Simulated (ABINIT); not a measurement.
## BP (P6_3mc): bands and cutoff in G0W0 with ABINIT

What does each rung of G0W0 on BP (P6_3mc) cost, and what does it buy?

Method: LDA and many-body steps on it, plane waves, in ABINIT 10.8.3.

## (1) The starting structure

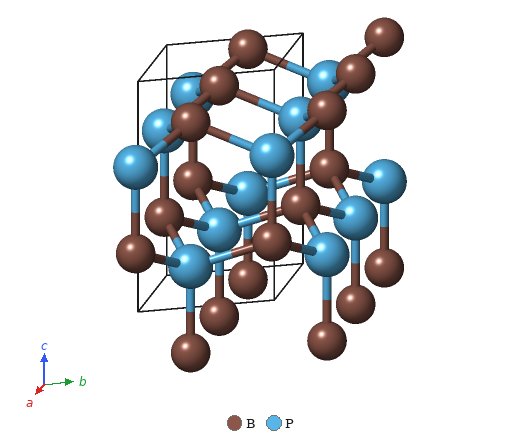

The cell as given, slightly off an axis (boron brown, phosphorus blue). 3×2×1 cells are drawn. Some periodic images of atoms are drawn too.

The cell and positions are those that the Materials Project relaxed with its own functionals (PBE, PBE+U or r2SCAN), kept fixed. This is not the form that BP usually takes at ambient conditions.

## (2) Empty states on the mesh, 6×6×4 mesh, 861 bands

This step: ABINIT 10.8.3; DFT, LDA, plane waves, norm-conserving pseudopotentials.

The sums over transitions need many empty states on a uniform mesh; this step solves for them.

Input file run.abi:

```
acell 3*1.0 Angstrom
rprim 
  3.188315636131 0.000000000018 0.000000000000
  -1.594157818081 2.761162336164 0.000000000000
  0.000000000000 0.000000000000 5.290073530000
ntypat 2
znucl 5 15
natom 4
typat 1 1 2 2
xred 
  0.666666666667 0.333333333333 0.500407340000
  0.333333333333 0.666666666667 0.000407340000
  0.666666666667 0.333333333333 0.874592660000
  0.333333333333 0.666666666667 0.374592660000
pp_dirpath "pseudos"
pseudos "B.upf, P.upf"
ecut 34
ngkpt 6 6 4
nshiftk 1
shiftk 0 0 0
kptopt 1
chksymbreak 0
irdden 1
istwfk *1
nband 861
prtvol 0
optdriver 6
gwr_task "HDIAGO"
paral_kgb 0
occopt 1
indata_prefix "in"
outdata_prefix "out"
tmpdata_prefix "tmp"
```

On the command line:

```sh
> OMP_NUM_THREADS=1 mpirun -n 8 abinit run.abi > log
```

What it wrote:

```text
.Version 10.8.3 of ABINIT. v10.8.2 released Aug 2026.

 Symmetries : space group P6_3 m c (#186); Bravais hP (primitive hexag.)
[... echo of the input left out ...]
== DATASET  1 ==================================================================
-   mpi_nproc: 8, omp_nthreads: 1 (-1 if OMP is not activated)

--- !DatasetInfo
iteration_state: {dtset: 1, }
dimensions: {natom: 4, nkpt: 21, mband: 861, nsppol: 1, nspinor: 1, nspden: 1, mpw: 2997, }
cutoff_energies: {ecut:  34.0, pawecutdg:  -1.0, }
[...]
Indirect band gap semiconductor
 Fundamental gap:     0.925 (eV)
   VBM:     7.603 (eV) at k: [ 0.0000E+00,  0.0000E+00,  0.0000E+00]
   CBM:     8.528 (eV) at k: [ 3.3333E-01,  3.3333E-01,  0.0000E+00]
 Direct gap:         2.730 (eV) at k: [ 0.0000E+00,  0.0000E+00,  0.0000E+00]

== END DATASET(S) ==============================================================
================================================================================

 -outvars: echo values of variables after computation  --------
           etotal      0.0000000000E+00
            nband         861
             nkpt          21
          spgroup         186
 [... the other variables as echoed above ...]

 Calculation completed.
```

The job ended after 68 s (8 MPI ranks of Arm Neoverse V1, shared host; peak memory 4.5 GiB; 9.1 min of CPU time).

Numbers from this step:

| Item | Value |
| --- | --- |
| gap | 0.9250 eV |
| k of the valence top | 0, 0, 0 |
| k of the conduction bottom | 0.3333, 0.3333, 0 |
| least direct gap | 2.730 eV |
| k points computed | 21 |
| lowest point of the top converged band, above the valence top | 379.9928 eV |

On this mesh the gap is 0.925 eV.

The density comes from a self-consistent run that is not shown.

## (3) Screening, 6×6×4 mesh, 113 bands, screening to 125.2 eV

The RPA dielectric matrix is built and inverted for each q.

This step: RPA screening on LDA, plane waves, norm-conserving pseudopotentials.

run.abi, as its differences from that of step 2:

```diff
@@ -22,10 +22,11 @@
 chksymbreak 0
-irdden 1
 istwfk *1
-nband 861
-prtvol 0
-optdriver 6
-gwr_task "HDIAGO"
-paral_kgb 0
 occopt 1
+irdwfk 1
+optdriver 3
+nband 113
+ecuteps 4.6
+inclvkb 2
+awtr 1
+symchi 1
 indata_prefix "in"
```

What it wrote:

```text
.Version 10.8.3 of ABINIT. v10.8.2 released Aug 2026.

 Symmetries : space group P6_3 m c (#186); Bravais hP (primitive hexag.)
[... echo of the input left out ...]
== DATASET  1 ==================================================================
-   mpi_nproc: 8, omp_nthreads: 1 (-1 if OMP is not activated)

--- !DatasetInfo
iteration_state: {dtset: 1, }
dimensions: {natom: 4, nkpt: 21, mband: 113, nsppol: 1, nspinor: 1, nspden: 1, mpw: 2997, }
cutoff_energies: {ecut:  34.0, pawecutdg:  -1.0, }
electrons: {nelect:   1.60000000E+01, charge:   0.00000000E+00, occopt:   1.00000000E+00, tsmear:   1.00000000E-02, }

 SCREENING: Calculation of the susceptibility and dielectric matrices

 Based on a program developped by R.W. Godby, V. Olevano, G. Onida, and L. Reining.
 Incorporated in ABINIT by V. Olevano, G.-M. Rignanese, and M. Torrent.
.Using double precision arithmetic ; gwpc =  8

[... cell and pseudopotentials left out ...]
--------------------------------------------------------------------------------

 ==== K-mesh for the wavefunctions ====
 Number of points in the irreducible wedge :    21
[... list of points left out ...]
 Together with 12 symmetry operations and time-reversal symmetry
 yields   144 points in the full Brillouin Zone.

 ==== Q-mesh for the screening function ====
 Number of points in the irreducible wedge :    21
[... list of points left out ...]
 Together with 12 symmetry operations and time-reversal symmetry
 yields   144 points in the full Brillouin Zone.

 setmesh: FFT mesh size selected  =    20x   20x   36
          total number of points  =        14400

 vcoul_init : cutoff-mode = AUXILIARY_FUNCTION
 q-points for optical limit:   1
     1)      0.000010    0.000020    0.000030

- screening: taking advantage of time-reversal symmetry
- Maximum band index for partially occupied states nbvw = 8
- Remaining bands to be divided among processors   nbcw = 105
- Number of bands treated by each node ~13

 Number of electrons calculated from density =   16.0000; Expected =   16.0000
 average of density, n =  0.050911
 r_s =    1.6738
 omega_plasma =   21.7651 [eV]

 calculating chi0 at frequencies [eV] :
  1    0.000000E+00    0.000000E+00
  2    0.000000E+00    2.176506E+01

--------------------------------------------------------------------------------
  q-point number  1        q = ( 0.000000, 0.000000, 0.000000) [r.l.u.]
--------------------------------------------------------------------------------
[... chi0 elements left out ...]
 For q-point:  0.000010 0.000020 0.000030
  dielectric constant =   9.3914
  dielectric constant without local fields =  10.2989

  Average fulfillment of the sum rule on Im[epsilon] for q-point    1 :     85.96  [%]
[... wings left out ...]
  q-point number  2        q = ( 0.166667, 0.000000, 0.000000) [r.l.u.]
--------------------------------------------------------------------------------
[... chi0 elements left out ...]
  Average fulfillment of the sum rule on Im[epsilon] for q-point    2 :     90.93  [%]

 [... 19 further q-points ...]
```

Elapsed: 47 s, on 8 MPI ranks; peak memory 1.6 GiB.

This step gave:

| Quantity | Value |
| --- | --- |
| ε∞ with local fields, on this mesh, along the program's q direction | 9.391 |
| the same without local fields | 10.30 |
| plasma frequency | 21.77 eV |
| plane waves in the screening matrix | 135 |

Local fields lower ε∞ by 9 %.

## (4) 113 bands, 125.2 eV

The self-energy is evaluated for the states that the input lists, and the levels follow from it, in one-shot runs by the linearised quasiparticle equation.

This step: G0W0 on LDA, plane waves, norm-conserving pseudopotentials.

run.abi, as its differences from that of step 3:

```diff
@@ -25,8 +25,23 @@
 irdwfk 1
-optdriver 3
+optdriver 4
 nband 113
+gwcalctyp 0
+ecutsigx 34
+symsigma 1
+nkptgw 5
+kptgw 
+  0.0000000000 0.0000000000 0.0000000000
+  0.3333333333 0.3333333333 0.0000000000
+  0.5000000000 0.0000000000 0.0000000000
+  0.0000000000 0.0000000000 0.5000000000
+  0.5000000000 0.0000000000 0.5000000000
+bdgw 
+  7 10
+  6 11
+  7 10
+  5 10
+  7 10
 ecuteps 4.6
-inclvkb 2
-awtr 1
-symchi 1
+irdscr 1
+ppmodel 1
 indata_prefix "in"
```

What it wrote:

```text
.Version 10.8.3 of ABINIT. v10.8.2 released Aug 2026.

 Symmetries : space group P6_3 m c (#186); Bravais hP (primitive hexag.)
[... echo of the input left out ...]
== DATASET  1 ==================================================================
-   mpi_nproc: 8, omp_nthreads: 1 (-1 if OMP is not activated)

--- !DatasetInfo
iteration_state: {dtset: 1, }
dimensions: {natom: 4, nkpt: 21, mband: 113, nsppol: 1, nspinor: 1, nspden: 1, mpw: 2997, }
cutoff_energies: {ecut:  34.0, pawecutdg:  -1.0, }
electrons: {nelect:   1.60000000E+01, charge:   0.00000000E+00, occopt:   1.00000000E+00, tsmear:   1.00000000E-02, }

 SIGMA: Calculation of the GW corrections

 Based on a program developped by R.W. Godby, V. Olevano, G. Onida, and L. Reining.
 Incorporated in ABINIT by V. Olevano, G.-M. Rignanese, and M. Torrent.
.Using double precision arithmetic ; gwpc =  8

[... cell and pseudopotentials left out ...]
--------------------------------------------------------------------------------

 ==== K-mesh for the wavefunctions ====
 Number of points in the irreducible wedge :    21
[... list of points left out ...]
 Together with 12 symmetry operations and time-reversal symmetry
 yields   144 points in the full Brillouin Zone.

 ==== Q-mesh for screening function ====
 Number of points in the irreducible wedge :    21
[... list of points left out ...]
 Together with 12 symmetry operations and time-reversal symmetry
 yields   144 points in the full Brillouin Zone.

 vcoul_init : cutoff-mode = AUXILIARY_FUNCTION
 q-points for optical limit:   1
     1)      0.000010    0.000020    0.000030
 setmesh: FFT mesh size selected  =    27x   27x   54
          total number of points  =        39366

 Number of electrons calculated from density =   16.0000; Expected =   16.0000
 average of density, n =  0.050911
 r_s =    1.6738
 omega_plasma =   21.7651 [eV]

 === KS Band Gaps ===
  >>>> For spin  1
   Minimum direct gap =   2.7295 [eV], located at k-point      :   0.0000  0.0000  0.0000
   Fundamental gap    =   0.9250 [eV], Top of valence bands at :   0.0000  0.0000  0.0000
                                       Bottom of conduction at :   0.3333  0.3333  0.0000
 SIGMA fundamental parameters:
 PLASMON POLE MODEL  1
 number of plane-waves for SigmaX                 2973
 number of plane-waves for SigmaC and W            135
 number of plane-waves for wavefunctions          2973
 number of bands                                   113
 number of independent spin polarizations            1
 number of spinorial components                      1
 number of k-points in IBZ                          21
 number of q-points in IBZ                          21
 number of symmetry operations                      12
 number of k-points in BZ                          144
 number of q-points in BZ                          144
 number of frequencies for dSigma/dE                 9
 frequency step for dSigma/dE [eV]                0.25
 number of omega for Sigma on real axis              0
 max omega for Sigma on real axis  [eV]           0.00
 zcut for avoiding poles [eV]                     0.10

 EPSILON^-1 parameters (SCR file):
 dimension of the eps^-1 matrix on file            135
 dimension of the eps^-1 matrix used               135
 number of plane-waves for wavefunctions          2973
 number of bands                                   113
 number of q-points in IBZ                          21
 number of frequencies                               2
 number of real frequencies                          1
 number of imag frequencies                          1

 matrix elements of self-energy operator (all in [eV])

 Perturbative Calculation

--- !SelfEnergy_ee
iteration_state: {dtset: 1, }
kpoint     : [   0.000,    0.000,    0.000, ]
spin       : 1
KS_gap     :    2.730
QP_gap     :    3.555
Delta_QP_KS:    0.826
data: !SigmaeeData |
     Band     E0 <VxcDFT>   SigX SigC(E0)      Z dSigC/dE  Sig(E)    E-E0       E
        7   7.603 -13.344 -15.064   1.153   0.792  -0.263 -13.793  -0.449   7.154
        8   7.603 -13.344 -15.064   1.153   0.792  -0.263 -13.793  -0.449   7.154
        9  10.332 -11.842  -7.111  -4.257   0.795  -0.258 -11.466   0.377  10.709
       10  10.332 -11.842  -7.111  -4.257   0.795  -0.258 -11.466   0.377  10.709

--- !SelfEnergy_ee
iteration_state: {dtset: 1, }
kpoint     : [   0.333,    0.333,    0.000, ]
spin       : 1
KS_gap     :    5.738
QP_gap     :    6.725
Delta_QP_KS:    0.986
data: !SigmaeeData |
     Band     E0 <VxcDFT>   SigX SigC(E0)      Z dSigC/dE  Sig(E)    E-E0       E
        6   2.580 -12.136 -15.712   2.752   0.771  -0.296 -12.772  -0.636   1.943
        7   2.580 -12.136 -15.712   2.752   0.771  -0.296 -12.772  -0.636   1.943
[...]
--- !SelfEnergy_ee
iteration_state: {dtset: 1, }
kpoint     : [   0.500,    0.000,    0.000, ]
spin       : 1
KS_gap     :    3.192
QP_gap     :    4.103
Delta_QP_KS:    0.911
data: !SigmaeeData |
     Band     E0 <VxcDFT>   SigX SigC(E0)      Z dSigC/dE  Sig(E)    E-E0       E
[...]
--- !SelfEnergy_ee
iteration_state: {dtset: 1, }
kpoint     : [   0.000,    0.000,    0.500, ]
spin       : 1
KS_gap     :    4.949
QP_gap     :    5.868
Delta_QP_KS:    0.919
data: !SigmaeeData |
     Band     E0 <VxcDFT>   SigX SigC(E0)      Z dSigC/dE  Sig(E)    E-E0       E
[...]
--- !SelfEnergy_ee
iteration_state: {dtset: 1, }
kpoint     : [   0.500,    0.000,    0.500, ]
spin       : 1
KS_gap     :    5.441
QP_gap     :    6.408
Delta_QP_KS:    0.968
data: !SigmaeeData |
     Band     E0 <VxcDFT>   SigX SigC(E0)      Z dSigC/dE  Sig(E)    E-E0       E
[...]
8   4.280 -12.720 -15.727   2.217   0.780  -0.282 -13.336  -0.615   3.665
        9   9.721 -11.232  -6.521  -4.272   0.802  -0.246 -10.879   0.353  10.074
       10   9.721 -11.232  -6.521  -4.272   0.802  -0.246 -10.879   0.353  10.074

== END DATASET(S) ==============================================================
================================================================================

 -outvars: echo values of variables after computation  --------
           etotal      0.0000000000E+00
            nband         113
             nkpt          21
          spgroup         186
 [... the other variables as echoed above ...]

 Calculation completed.
```

The job ended after 13 s (8 MPI ranks; peak memory 1.4 GiB).

This step gave:

- G0W0 gap on the mesh: 1.722 eV
- starting gap on the mesh: 0.9250 eV
- k of the valence top: 0, 0, 0
- k of the conduction bottom: 0.3333, 0.3333, 0
- Z at the valence top: 0.792
- Z at the conduction bottom: 0.812
- least direct G0W0 gap on the computed points: 3.555 eV

The gap on the mesh goes from 0.92 eV to 1.72 eV, a correction of +0.80 eV.

## (5) Screening, 6×6×4 mesh, 175 bands, screening to 170.3 eV

This step: RPA screening on LDA, plane waves, norm-conserving pseudopotentials.

run.abi, as its differences from that of step 4:

```diff
@@ -25,23 +25,8 @@
 irdwfk 1
-optdriver 4
-nband 113
-gwcalctyp 0
-ecutsigx 34
-symsigma 1
-nkptgw 5
-kptgw 
-  0.0000000000 0.0000000000 0.0000000000
-  0.3333333333 0.3333333333 0.0000000000
-  0.5000000000 0.0000000000 0.0000000000
-  0.0000000000 0.0000000000 0.5000000000
-  0.5000000000 0.0000000000 0.5000000000
-bdgw 
-  7 10
-  6 11
-  7 10
-  5 10
-  7 10
-ecuteps 4.6
-irdscr 1
-ppmodel 1
+optdriver 3
+nband 175
+ecuteps 6.26
+inclvkb 2
+awtr 1
+symchi 1
 indata_prefix "in"
```

What it wrote:

```text
.Version 10.8.3 of ABINIT. v10.8.2 released Aug 2026.

 Symmetries : space group P6_3 m c (#186); Bravais hP (primitive hexag.)
[... echo of the input left out ...]
== DATASET  1 ==================================================================
-   mpi_nproc: 8, omp_nthreads: 1 (-1 if OMP is not activated)

--- !DatasetInfo
iteration_state: {dtset: 1, }
dimensions: {natom: 4, nkpt: 21, mband: 175, nsppol: 1, nspinor: 1, nspden: 1, mpw: 2997, }
cutoff_energies: {ecut:  34.0, pawecutdg:  -1.0, }
electrons: {nelect:   1.60000000E+01, charge:   0.00000000E+00, occopt:   1.00000000E+00, tsmear:   1.00000000E-02, }

 SCREENING: Calculation of the susceptibility and dielectric matrices

 Based on a program developped by R.W. Godby, V. Olevano, G. Onida, and L. Reining.
 Incorporated in ABINIT by V. Olevano, G.-M. Rignanese, and M. Torrent.
.Using double precision arithmetic ; gwpc =  8

[... cell and pseudopotentials left out ...]
--------------------------------------------------------------------------------

 ==== K-mesh for the wavefunctions ====
 Number of points in the irreducible wedge :    21
[... list of points left out ...]
 Together with 12 symmetry operations and time-reversal symmetry
 yields   144 points in the full Brillouin Zone.

 ==== Q-mesh for the screening function ====
 Number of points in the irreducible wedge :    21
[... list of points left out ...]
 Together with 12 symmetry operations and time-reversal symmetry
 yields   144 points in the full Brillouin Zone.

 setmesh: FFT mesh size selected  =    20x   20x   40
          total number of points  =        16000

 vcoul_init : cutoff-mode = AUXILIARY_FUNCTION
 q-points for optical limit:   1
     1)      0.000010    0.000020    0.000030

- screening: taking advantage of time-reversal symmetry
- Maximum band index for partially occupied states nbvw = 8
- Remaining bands to be divided among processors   nbcw = 167
- Number of bands treated by each node ~20

 Number of electrons calculated from density =   16.0000; Expected =   16.0000
 average of density, n =  0.050911
 r_s =    1.6738
 omega_plasma =   21.7651 [eV]

 calculating chi0 at frequencies [eV] :
  1    0.000000E+00    0.000000E+00
  2    0.000000E+00    2.176506E+01

--------------------------------------------------------------------------------
  q-point number  1        q = ( 0.000000, 0.000000, 0.000000) [r.l.u.]
--------------------------------------------------------------------------------
[... chi0 elements left out ...]
 For q-point:  0.000010 0.000020 0.000030
  dielectric constant =   9.3837
  dielectric constant without local fields =  10.2995

  Average fulfillment of the sum rule on Im[epsilon] for q-point    1 :     90.98  [%]
[... wings left out ...]
  q-point number  2        q = ( 0.166667, 0.000000, 0.000000) [r.l.u.]
--------------------------------------------------------------------------------
[... chi0 elements left out ...]
  Average fulfillment of the sum rule on Im[epsilon] for q-point    2 :     93.49  [%]

 [... 19 further q-points ...]
```

Elapsed: 95 s, on 8 MPI ranks; peak memory 2.2 GiB.

This step gave:

```
ε∞ with local fields, on this mesh, along the program's q direction : 9.384
the same without local fields                                       : 10.30
plasma frequency                                                    : 21.77 eV
plane waves in the screening matrix                                 : 245
```

(Part 1 of 2 ends here.)

[Paths, hosts, dates, memory and timing lines, banners, echoed tables and standing remarks are left out of the program output.]

[Logs are printed without paths, hosts, clocks, repeated set-up lines and the standing remarks that a program may print on its own settings, such as how far it seeks lower states.]

[Runs of the session that timed out or met a known fault of the program may be left out.]

[Hosts, paths, dates, database ids (printed as entryN), source tags and the programs' standing remarks are cut or masked in the printed files.]

[G0W0 gaps are taken among the corrected bands and points alone; a level outside them can change the order at an edge.]

[Where the unnamed code stands beside ABINIT at settings called matched, ABINIT's density can come from a denser mesh and the files from another edition; pairs whose starting gaps differed by over 0.03 eV were left out, so agreement reads better than it is.]
